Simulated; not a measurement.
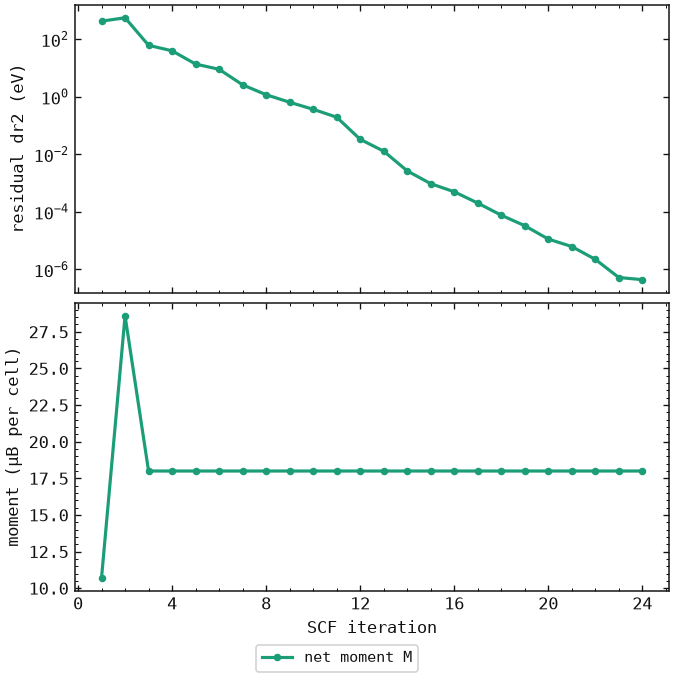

The plot shows the SCF iterations of a calculation: density residual dr2, magnetic moments. dr2 is the charge part; the magnetisation has a residual of its own.

System: LuGaCoO4 (R3m, 42 atoms in the cell).
Method: DFT PBEsol+U, scalar-relativistic, plane waves, PAW; cutoff 420 eV, 4×2×2 k-mesh, Gaussian smearing of 0.02 eV, collinear spins, U = 3.32 eV on Co d.

### Was self-consistency reached?

It was still iterating, at step 24, when the time limit ended it. The residual is still falling at the last step (down to 4 × 10⁻⁷). The program keeps the magnetisation out of the quasi-Newton mixer until iteration 7 and then restarts the mixer with it.

### How do the moments develop?

The net moment goes from 10.7 to 18.0 μB per cell, with excursions between 10.7 and 28.6 on the way, though in an unconverged run this needn't be final.

Run time: the PBEsol+U single point behind this (42 atoms in its input) was stopped at its time limit after 3.2 min of wall time on 8 threads of Arm Neoverse V2, with a peak memory of 6.8 GiB. The host was shared, so the time is rough. The program was a development build.
